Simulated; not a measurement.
# MoO2F2 (model structure): what the settings do to the optical spectrum, part 2 of 2

Settings are changed, step by step, from a base run on MoO2F2 (model structure). The structure is a model built here, which may or may not match a known phase.

DFT, PBE, plane-wave PAW, default files, scalar-relativistic, independent-particle optical response without local fields.

So far. Step 4 (Functional LDA): The static polarisability goes from 1.37 to 1.39 Å, the least direct gap goes from 4.13 to 4.10 eV, the onset goes from 4.13 to 4.10 eV and the strongest peak goes from 5.07 to 5.05 eV, at about the same cost. Step 5 (Scissors of 0.8 eV): The static polarisability goes from 1.37 to 1.22 Å, the least direct gap goes from 4.13 to 4.93 eV, the onset goes from 4.13 to 4.93 eV and the strongest peak goes from 5.07 to 5.87 eV, at about the same cost.

## (7) Biaxial strain, x -4.0 %, y -4.0 %

Deforming the cell changes overlaps and with them gaps and oscillator strengths.

File input.yaml:

```yaml
crystal:
  lattice:
    - [3.8441941428, 0.0016833106, 0.0]
    - [-0.0144518773, 3.844167346, 0.0]
    - [0.0, 0.0, 18.56]
  atoms:
    - { symbol: Mo, position: [0.0169050229, -0.0169050229, 0.5] }
    - { symbol: F, position: [0.9238356226, 0.0761643774, 0.4041780454] }
    - { symbol: F, position: [0.9238356226, 0.0761643774, 0.5958219546] }
    - { symbol: O, position: [0.4446912238, 0.0322720619, 0.5] }
    - { symbol: O, position: [0.9677279381, 0.5553087762, 0.5] }
kpoints:
  mp_grid: { grid: [7, 7, 1] }
scf:
  occupations: { method: fixed }
hamiltonian:
  xc: pbe
  pseudopotentials: { kind: paw }
output:
  optics:
    e_range: [0, 20]
    de: 0.05
    sigma: 0.05
    nscf_kmesh: { grid: [10, 10, 1] }
    bands: { spectra_wanted_up_to: 20 }
```

Launch:

```
> dft run input.yaml --threads 4 --pin off --max-ram 8192MiB --backend cpu --events-out ev --progress --plain --runs-dir out
```

Numbers of over 12 decimals in the logs are rounded to 6 here.

What it wrote:

```text
[...]
Crystal: 5 atoms, lattice volume = 274.275 Å³
Basis set: ecut = 420 eV, 5391 PW (Γ)
Bands: 25, of which v1, the nominal top of the filled ones, is band 20 counted from 1 (19 counted from 0)
[...]
k-points: 16 of 49 (time reversal used)
[...]
SCF 1 converged in 10 iterations: F = -7708.160610 eV  dr2 = 6.17e-13
[...]
SCF converged after 10 iterations
Free energy (F): -7708.160610 eV
[...]
Fermi energy:    -6.163780 eV
[...]
(head of the table of spectra)
# eps_inf(xx yy zz) = 1.857743 1.858702 1.654215
# eps_inf_bands = all
# eps_inf_summed_bands(xx yy zz) = 1.826508 1.827472 1.622271
# eps_inf_completed(xx yy zz) = 1.857743 1.858702 1.654215
# k_sum = mesh_cells
# eps2_relative_error = 0.0011
# eps_inf_relative_error = 0.0048
# f_sum_n_eff(xx yy zz) = 20.594824 20.596224 20.545610 of n_electrons = 40.000000
# f_sum_n_eff_momentum_only(xx yy zz) = 18.089367 18.090193 18.296426
# n_bands = 82
# n_bands_set_by = photon_energy
# valid_up_to_ev = 27.148129
# evaluated_top_ev = 90.900000
# all_electron_strengths = true
# band_completion = completed
# lanczos_steps = 7
# wanted_up_to_ev = 20.000000
# change_inside_cells = 0.0011 (estimated)
```

The job ended after 15 s (4 threads of AMD EPYC 9R45, shared host; peak memory 1.4 GiB; 58 s of CPU time).

Numbers from this step:

```
static polarisability along x                         : 1.267 Å
onset (0.5 % absorbance, or the direct gap if higher) : 4.621 eV
strongest absorbance peak                             : 5.506 eV
peak absorbance                                       : 24.71 %
least direct gap on the mesh                          : 4.606 eV
spectra valid up to                                   : 27.15 eV
program's estimate of the k-sum error in Im epsilon   : 0.11 %
electrons in the f-sum                                : 20.59
```

The atoms keep their fractional positions in the strained cell; they aren't relaxed.

The absorbance of the free sheet has structure finer than the step of the table below, so its rows give means over 2 eV, whole bins alone (the curve runs from 0 to 20 eV). Peaks (eV: height): base run 4.4: 16.7, 5.0: 25.6, 7.2: 16.4; biaxial strain, x -4.0 %, y -4.0 % 5.2: 14.0, 5.5: 24.7, 7.7: 13.7, 8.6: 8.97.

The runs together. Table of absorbance of the free sheet by photon energy; means over each step:

```
photon energy (eV)  base run (%)  biaxial strain, x -4.0 %, y -4.0 % (%)
                 2             0                                       0
                 4          3.90                                   0.765
                 6          4.71                                    7.63
                 8          6.68                                    6.45
                10          3.59                                    5.47
                12          2.40                                    3.07
                14          2.47                                    2.98
                16          3.27                                    3.43
                18          3.83                                    3.95
```

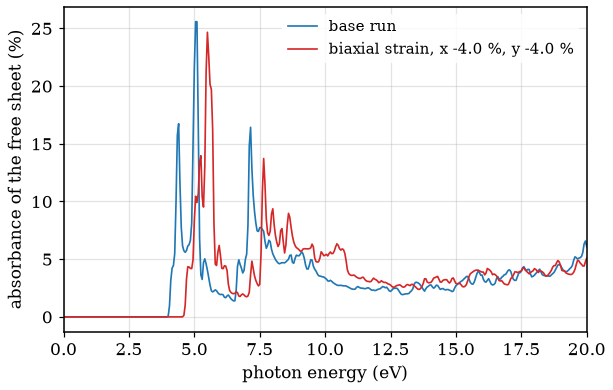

Absorbance of the free sheet against photon energy.

The static polarisability goes from 1.37 to 1.27 Å, the least direct gap goes from 4.13 to 4.61 eV, the onset goes from 4.13 to 4.62 eV and the strongest peak goes from 5.07 to 5.51 eV, at about the same cost.

## (8) Line width, 0.3 eV

Only the lines' width or shape changes, not the transitions.

Edit input.yaml of step 7 so:

```diff
@@ -2,4 +2,4 @@
   lattice:
-    - [3.8441941428, 0.0016833106, 0.0]
-    - [-0.0144518773, 3.844167346, 0.0]
+    - [4.0043688988, 0.0017534485, 0.0]
+    - [-0.0150540389, 4.0043409855, 0.0]
     - [0.0, 0.0, 18.56]
@@ -22,3 +22,3 @@
     de: 0.05
-    sigma: 0.05
+    sigma: 0.3
     nscf_kmesh: { grid: [10, 10, 1] }
```

What it wrote:

```text
[...]
Crystal: 5 atoms, lattice volume = 297.607 Å³
Basis set: ecut = 420 eV, 5843 PW (Γ)
Bands: 25, of which v1, the nominal top of the filled ones, is band 20 counted from 1 (19 counted from 0)
[...]
k-points: 16 of 49 (time reversal used)
[...]
SCF 1 converged in 9 iterations: F = -7708.508963 eV  dr2 = 7.73e-12
[...]
SCF converged after 9 iterations
Free energy (F): -7708.508963 eV
[...]
Fermi energy:    -6.096669 eV
[...]
(head of the table of spectra)
# eps_inf(xx yy zz) = 1.927343 1.928498 1.639117
# eps_inf_bands = all
# eps_inf_summed_bands(xx yy zz) = 1.900128 1.901288 1.611986
# eps_inf_completed(xx yy zz) = 1.927343 1.928498 1.639117
# k_sum = mesh_cells
# eps2_relative_error = 0.0005
# eps_inf_relative_error = 0.0045
# f_sum_n_eff(xx yy zz) = 20.907329 20.908596 21.085309 of n_electrons = 40.000000
# f_sum_n_eff_momentum_only(xx yy zz) = 18.492120 18.493001 18.810098
# n_bands = 92
# n_bands_set_by = photon_energy
# valid_up_to_ev = 27.502935
# evaluated_top_ev = 93.900000
# all_electron_strengths = true
# band_completion = completed
# lanczos_steps = 7
# wanted_up_to_ev = 20.000000
# change_inside_cells = 0.0008 (estimated)
```

It took 15 s on 4 threads; peak memory 1.5 GiB; 60 s of CPU time.

This step gave:

* static polarisability along x: 1.370 Å
* onset (0.5 % absorbance, or the direct gap if higher): 4.134 eV
* strongest absorbance peak: 5.045 eV
* peak absorbance: 13.69 %
* least direct gap on the mesh: 4.134 eV
* bands summed: 92
* spectra valid up to: 27.50 eV
* program's estimate of the k-sum error in Im epsilon: 0.05 %
* electrons in the f-sum: 20.91

The absorbance of the free sheet has structure finer than the step of the table below, so its rows give means over 1 eV, whole bins alone (the curve runs from 0 to 20 eV). Peaks (eV: height): base run 4.4: 16.7, 5.0: 25.6, 7.2: 16.4; line width, 0.3 eV 5.0: 13.7, 7.2: 9.58.

The runs together. The absorbance of the free sheet by photon energy; means over each step:

```
photon energy (eV)  base run (%)  line width, 0.3 eV (%)
                 3             0                  8.7e-4
                 4          3.81                    3.50
                 5          9.43                    10.3
                 6          2.09                    2.48
                 7          6.97                    6.85
                 8          5.76                    5.93
                 9          4.99                    4.92
                10          3.41                    3.45
                11          2.57                    2.58
                12          2.43                    2.43
                13          2.29                    2.31
                14          2.61                    2.59
                15          2.76                    2.75
                16          3.21                    3.27
                17          3.56                    3.57
                18          3.86                    3.82
                19          4.07                    4.14
```

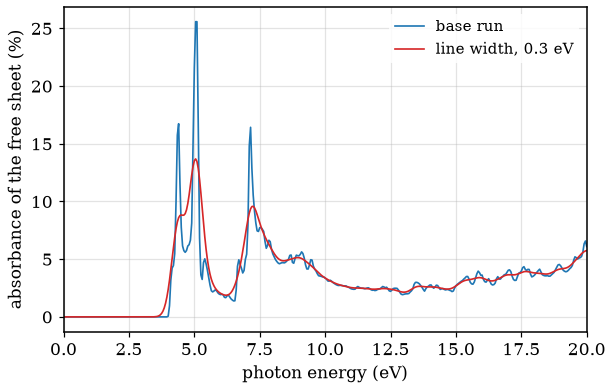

Absorbance of the free sheet, plotted against photon energy.

The static polarisability stays at 1.37 Å, the least direct gap stays at 4.13 eV, the onset stays at 4.13 eV and the strongest peak goes from 5.07 to 5.05 eV, at about the same cost.

## (9) Runs side by side

Missteps, static runs and runs along another axis are left out of this table.

Times are for 4 threads of AMD EPYC 9R45, shared host. Results by setting:

```
no.                                 run  static polarisability along x (Å)  onset (0.5 % absorbance, or the direct gap if higher) (eV)  least direct gap on the mesh (eV)  strongest absorbance peak (eV)  time  memory (GiB)
  1                            spectrum                              1.368                                                       4.134                              4.134                           5.075  17 s           1.4
  2                      functional LDA                              1.393                                                       4.102                              4.102                           5.048  17 s           1.5
  3                  scissors of 0.8 eV                              1.218                                                       4.934                              4.934                           5.874  16 s           1.4
  4  biaxial strain, x -4.0 %, y -4.0 %                              1.267                                                       4.621                              4.606                           5.506  15 s           1.4
  5                  line width, 0.3 eV                              1.370                                                       4.134                              4.134                           5.045  15 s           1.5
```

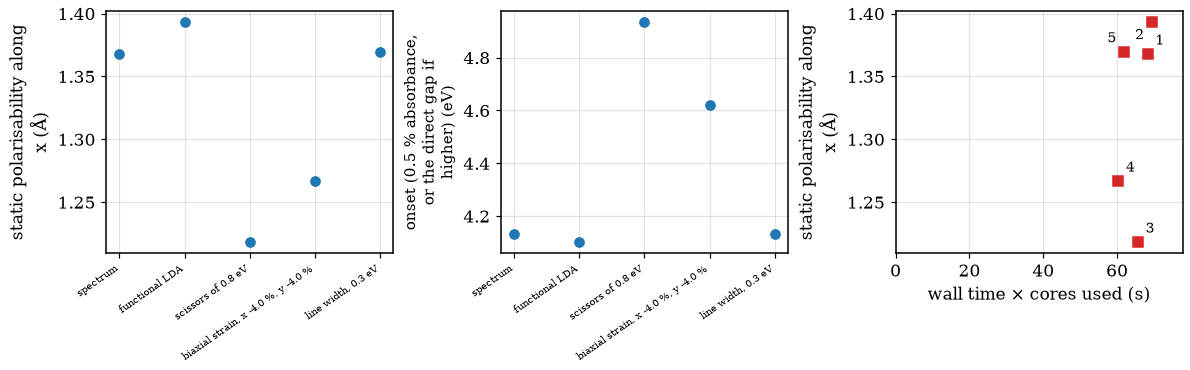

The series as plots; the last panel sets the first result against cost, with the runs numbered as in the table.

## (10) Summary of results

| Quantity | Value |
| --- | --- |
| static polarisability along x | 1.37 Å |
| onset (0.5 % absorbance, or the direct gap if higher) | 4.13 eV |
| strongest absorbance peak | 5.07 eV |
| peak absorbance | 26.1 % |

The static polarisability, missteps apart, moves most in “scissors of 0.8 eV” (-11 %), “biaxial strain, x -4.0 %, y -4.0 %” (-7 %) and “functional LDA” (+2 %). It changes by under 1 % in “line width, 0.3 eV”. Lines 0.05 eV wide carry a tail of absorption under the direct gap, past the threshold already at 4.02 eV. Across the runs of step 9 the static polarisability along x runs from 1.22 Å (scissors of 0.8 eV) to 1.39 Å (functional LDA). Excitons and phonon-assisted transitions are missing, and so are local fields; PBE gaps are as a rule too small, which pulls the onset down and the polarisability up. In the base run ε includes the program's bounded estimate of what the bands above those summed add. In the base run the cell is 18.6 Å high, and the in-plane polarisability is (ε − 1) times that height over 4π; a run in another cell uses its own height.

[Logs are printed without paths, hosts, clocks, repeated set-up lines and the standing remarks that a program may print on its own settings, such as how far it seeks lower states.]

[Hosts, paths, dates, database ids (printed as entryN), source tags and the programs' standing remarks are cut or masked in the printed files.]
